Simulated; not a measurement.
# Mo: vibrational heat capacity

Mo in the cubic space group Im3̄m; a = 3.175 Å. The phonons behind the curve were computed with RPBE from force constants that density-functional perturbation theory gave on 4 × 4 × 4 wavevectors (a plane-wave cutoff of 420 eV and 24 × 24 × 24 k-points), at the computed lattice constants.

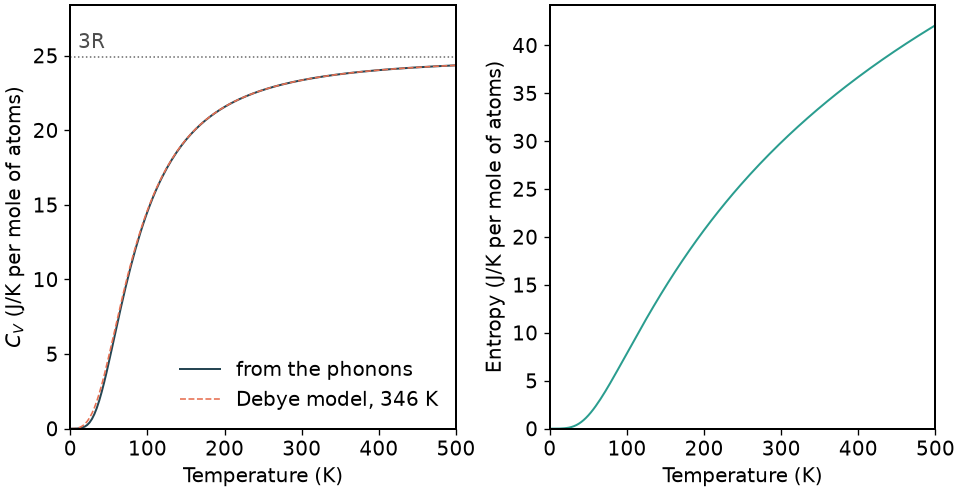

At 300 K the heat capacity is 23.4 J/K per mole of atoms, 94 % of the classical 3R = 24.9. Half of 3R is reached at 87 K and 90 % at 236 K. The highest phonon frequency is 252 cm⁻¹, which corresponds to 363 K: far below that temperature the stiffest modes are hardly excited. The dashed line is a Debye model with 346 K, taken from the second moment of the spectrum. It departs most near 41 K, where it is 0.5 J/K higher than the sum over the computed modes. The vibrational entropy at 300 K is 29.9 J/K per mole of atoms. All of this is harmonic, at constant volume.

Run time: 5.4 min on 4 threads of Intel Xeon Platinum 8259CL at 2.50GHz (Skylake/Cascade Lake), shared host (DFPT phonons, RPBE, Mo, 1 atom, k-mesh 24×24×24, cutoff 420 eV, q-mesh 4×4×4).
